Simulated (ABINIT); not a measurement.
# Optical-spectrum calculation of Cl (part 1 of 2)

Cl (Cmce, 4 atoms in the cell), computed with Kohn-Sham DFT of a periodic cell, LDA, PseudoDojo NC SR LDA v0.4.1 standard, no spin polarisation (ABINIT 10.8.3).

The structure derives from an entry of the Crystallography Open Database.

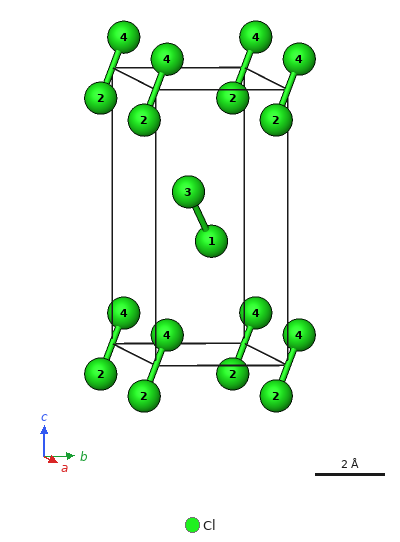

**Figure 1.** The structure as given in the input (ball-and-stick view of the cell of the calculation, seen slightly off an axis; atoms are numbered from 1 in the order of the input). An atom can appear more than once, as a periodic image. Near neighbours in the periodic cell (some may lie outside the picture): Cl has 1 Cl at 2.02 Å.

### Results in brief

| quantity | value |
| --- | --- |
| outcome | converged |
| space group (tolerance 0.01 Å) | Cmce (64) |
| electrons treated | 28 |
| free energy | −1784.6243 eV |
| Fermi energy | −0.980 eV |
| pressure | −2.88 GPa |
| largest force (length of the vector) | 0.204 eV/Å |
| hardware | 1 thread of Arm Neoverse V1, 112 GiB of memory available, shared host |
| wall time | 4.5 min |
| peak memory | 0.47 GiB |

### The input
```
# Datasets
ndtset 3

# Pseudopotentials
pp_dirpath "./"
pseudos "Cl.upf"

# Structure
acell 3*1.0 Angstrom
rprim
     3.1450000000    -2.2500000000     0.0000000000
     3.1450000000     2.2500000000     0.0000000000
     0.0000000000     0.0000000000     8.2100000000
ntypat 1
znucl 17
natom 4
typat 1 1 1 1
chkprim 0
chksymtnons 0
tolsym 1.0e-6
xred
   0.3700000000   0.6300000000   0.4000000000
   0.1300000000   0.8700000000   0.9000000000
   0.6300000000   0.3700000000   0.6000000000
   0.8700000000   0.1300000000   0.1000000000

# Plane-wave basis
ecut 22.0

# k points
ngkpt 8 8 4
nshiftk 1
shiftk 0.0 0.0 0.0
istwfk *1

# Exchange and correlation
ixc 7

# Bands and occupations
occopt 1

# SCF cycle
nstep 80
diemac 6.0

# Output
iomode 3
prteig 0
prtebands 0

# Dataset 1: ground state
nband1 14
tolvrs1 1.0e-12
prtden1 1
prtwf1 0
kptopt1 1

# Dataset 2: empty bands at fixed density
iscf2 -2
getden2 1
nband2 26
nbdbuf2 4
tolwfr2 1.0e-12
nstep2 120
prtden2 0
kptopt2 1

# Dataset 3: wave functions and velocity matrix elements in the full zone
optdriver3 8
wfk_task3 "wfk_optics_fullbz"
getwfk3 2
nband3 22
kptopt3 1
prtevk3 1
inclvkb3 2
```

### File optic.abi
```
&FILES
 ddkfile_1 = 'runo_DS3_1_EVK.nc',
 ddkfile_2 = 'runo_DS3_2_EVK.nc',
 ddkfile_3 = 'runo_DS3_3_EVK.nc',
 wfkfile = 'runo_DS3_WFK.nc'
/
&PARAMETERS
 broadening = 0.001837,
 domega = 0.002,
 maxomega = 0.8,
 scissor = 0.000000,
 tolerance = 0.002
/
&COMPUTATIONS
 num_lin_comp = 3,
 lin_comp = 11,22,33,
 num_nonlin_comp = 0
/
```

Launched with:
```bash
abinit run.abi > log 2>&1
optic optic.abi > optic.log 2>&1
```

### Output
```
.Version 10.8.3 of ABINIT
 DATASET    1 : space group Cm c a (# 64); Bravais oC (1-face-center ortho.)
================================================================================
 Values of the parameters that define the memory need for DATASET  1.
     intxc =       0    ionmov =       0      iscf =       7    lmnmax =       6
     lnmax =       6     mgfft =      72  mpssoang =       3    mqgrid =    3276
     natom =       4  nloc_mem =       1    nspden =       1   nspinor =       1
    nsppol =       1      nsym =       8    n1xccc =    2501    ntypat =       1
    occopt =       1   xclevel =       1
       mpw =        3880          nfft =       73728          nkpt =          63
================================================================================
================================================================================

 DATASET    2 : space group Cm c a (# 64); Bravais oC (1-face-center ortho.)
================================================================================
 Values of the parameters that define the memory need for DATASET  2.
     intxc =       0    ionmov =       0      iscf =      -2    lmnmax =       6
     lnmax =       6     mgfft =      72  mpssoang =       3    mqgrid =    3276
     natom =       4  nloc_mem =       1    nspden =       1   nspinor =       1
    nsppol =       1      nsym =       8    n1xccc =    2501    ntypat =       1
    occopt =       1   xclevel =       1
       mpw =        3880          nfft =       73728          nkpt =          63
================================================================================
================================================================================

 DATASET    3 : space group Cm c a (# 64); Bravais oC (1-face-center ortho.)
================================================================================
 Values of the parameters that define the memory need for DATASET  3.
     intxc =       0    ionmov =       0      iscf =       7    lmnmax =       6
     lnmax =       6     mgfft =      72  mpssoang =       3    mqgrid =    3276
     natom =       4  nloc_mem =       1    nspden =       1   nspinor =       1
    nsppol =       1      nsym =       8    n1xccc =    2501    ntypat =       1
    occopt =       1   xclevel =       1
       mpw =        3880          nfft =       73728          nkpt =          63
================================================================================
================================================================================

--------------------------------------------------------------------------------
------------- Echo of variables that govern the present computation ------------
--------------------------------------------------------------------------------
 -outvars: echo values of preprocessed input variables --------
            acell      1.8897261259E+00  1.8897261259E+00  1.8897261259E+00 Bohr
              amu      3.54527000E+01
          chkprim           0
      chksymtnons           0
           diemac      6.00000000E+00
             ecut      2.20000000E+01 Hartree
           getden1          0
           getden2          1
           getden3          0
           getwfk1          0
           getwfk2          0
           getwfk3          2
             iscf1          7
             iscf2         -2
             iscf3          7
                       outvar_i_n : Printing only first  50 k-points.
              ixc           7
           jdtset        1    2    3
                       outvar_i_n : Printing only first  50 k-points.
         kptrlatt        8    0    0      0    8    0      0    0    4
          kptrlen      5.84602469E+01
            natom           4
            nband1         14
            nband2         26
            nband3         22
           nbdbuf1          0
           nbdbuf2          4
           nbdbuf3          0
           ndtset           3
            ngfft          32      32      72
             nkpt          63
            nstep1         80
            nstep2        120
            nstep3         80
             nsym           8
           ntypat           1
        optdriver1          0
        optdriver2          0
        optdriver3          8
           prtden1          1
           prtden2          0
           prtden3          1
        prtebands           0
           prteig           0
           prtevk1          0
           prtevk2          0
           prtevk3          1
            prtwf1          0
            prtwf2          1
            prtwf3          1
            rprim      3.1450000000E+00 -2.2500000000E+00  0.0000000000E+00
                       3.1450000000E+00  2.2500000000E+00  0.0000000000E+00
                       0.0000000000E+00  0.0000000000E+00  8.2100000000E+00
          spgroup          64
           tolsym      1.00000000E-06
           tolvrs1     1.00000000E-12
           tolvrs2     0.00000000E+00
           tolvrs3     0.00000000E+00
           tolwfr1     0.00000000E+00
           tolwfr2     1.00000000E-12
           tolwfr3     0.00000000E+00
            typat      1  1  1  1
         wfk_task1          0
         wfk_task2          0
         wfk_task3          7
                       outvars : Printing only first  50 k-points.
           xangst      3.1450000000E+00  5.8500000000E-01  3.2840000000E+00
                       3.1450000000E+00  1.6650000000E+00  7.3890000000E+00
                       3.1450000000E+00 -5.8500000000E-01  4.9260000000E+00
                       3.1450000000E+00 -1.6650000000E+00  8.2100000000E-01
            xcart      5.9431886660E+00  1.1054897837E+00  6.2058605975E+00
                       5.9431886660E+00  3.1463939996E+00  1.3963186344E+01
                       5.9431886660E+00 -1.1054897837E+00  9.3087908962E+00
                       5.9431886660E+00 -3.1463939996E+00  1.5514651494E+00
             xred      3.7000000000E-01  6.3000000000E-01  4.0000000000E-01
                       1.3000000000E-01  8.7000000000E-01  9.0000000000E-01
                       6.3000000000E-01  3.7000000000E-01  6.0000000000E-01
                       8.7000000000E-01  1.3000000000E-01  1.0000000000E-01
            znucl       17.00000

================================================================================

 chkinp: Checking input parameters for consistency, jdtset=   1.

 chkinp: Checking input parameters for consistency, jdtset=   2.

 chkinp: Checking input parameters for consistency, jdtset=   3.

================================================================================
== DATASET  1 ==================================================================

--- !DatasetInfo
iteration_state: {dtset: 1, }
dimensions: {natom: 4, nkpt: 63, mband: 14, nsppol: 1, nspinor: 1, nspden: 1, mpw: 3880, }
cutoff_energies: {ecut:  22.0, pawecutdg:  -1.0, }
electrons: {nelect:   2.80000000E+01, charge:   0.00000000E+00, occopt:   1.00000000E+00, tsmear:   1.00000000E-02, }
meta: {optdriver: 0, ionmov: 0, optcell: 0, iscf: 7, paral_kgb: 0, }
...

 Exchange-correlation functional for the present dataset will be:
  LDA: Perdew-Wang 92 LSD fit to Ceperley-Alder data - ixc=7
  J.P.Perdew and Y.Wang, PRB 45, 13244 (1992)

 Real(R)+Recip(G) space primitive vectors, cartesian coordinates (Bohr,Bohr^-1):
 R(1)=  5.9431887 -4.2518838  0.0000000  G(1)=  0.0841299 -0.1175949  0.0000000
 R(2)=  5.9431887  4.2518838  0.0000000  G(2)=  0.0841299  0.1175949  0.0000000
 R(3)=  0.0000000  0.0000000 15.5146515  G(3)=  0.0000000  0.0000000  0.0644552
 Unit cell volume ucvol=  7.8410265E+02 bohr^3
 Angles (23,13,12)=  9.00000000E+01  9.00000000E+01  7.11614758E+01 degrees

 getcut: wavevector=  0.0000  0.0000  0.0000  ngfft=  32  32  72
         ecut(hartree)=     22.000   => boxcut(ratio)=   2.07410

--- Pseudopotential description ------------------------------------------------
- pspini: atom type   1  psp file is ./Cl.upf
  17.00000   7.00000  180309                  znucl, zion, pspdat
12 -1012 2 -1 1016                            pspcod,pspxc,lmax,lloc,mmax
     nproj     2     2     2

   9.95128406E+02                                ecore*ucvol(ha*bohr**3)
--------------------------------------------------------------------------------

================================================================================

--- !BeginCycle
iteration_state: {dtset: 1, }
solver: {iscf: 7, nstep: 80, nline: 4, wfoptalg: 0, }
tolerances: {tolvrs: 1.00E-12, }
...

     iter   Etot(hartree)      deltaE(h)  residm     vres2
 ETOT  1  -65.521240272163    -6.552E+01 4.411E-02 1.270E+01
 ETOT  2  -65.583165545131    -6.193E-02 1.635E-04 1.718E+00
 ETOT  3  -65.583652218647    -4.867E-04 2.102E-05 1.642E-01
 ETOT  4  -65.583726318897    -7.410E-05 2.236E-06 2.451E-02
 ETOT  5  -65.583733465820    -7.147E-06 1.107E-07 7.331E-04
 ETOT  6  -65.583733631855    -1.660E-07 9.282E-09 1.241E-05
 ETOT  7  -65.583733638635    -6.779E-09 5.940E-10 2.433E-06
 ETOT  8  -65.583733639843    -1.208E-09 6.876E-11 6.160E-08
 ETOT  9  -65.583733639894    -5.120E-11 7.389E-12 2.761E-09
 ETOT 10  -65.583733639897    -3.055E-12 5.436E-13 5.195E-10
 ETOT 11  -65.583733639897    -3.837E-13 4.191E-14 1.045E-11
 ETOT 12  -65.583733639897     2.842E-14 6.058E-15 7.219E-13

 At SCF step   12       vres2   =  7.22E-13 < tolvrs=  1.00E-12 =>converged.

 Cartesian components of stress tensor (hartree/bohr^3)
  sigma(1 1)=  5.62118094E-05  sigma(3 2)=  0.00000000E+00
  sigma(2 2)=  1.09148227E-04  sigma(3 1)=  0.00000000E+00
  sigma(3 3)=  1.27915869E-04  sigma(2 1)=  0.00000000E+00
```
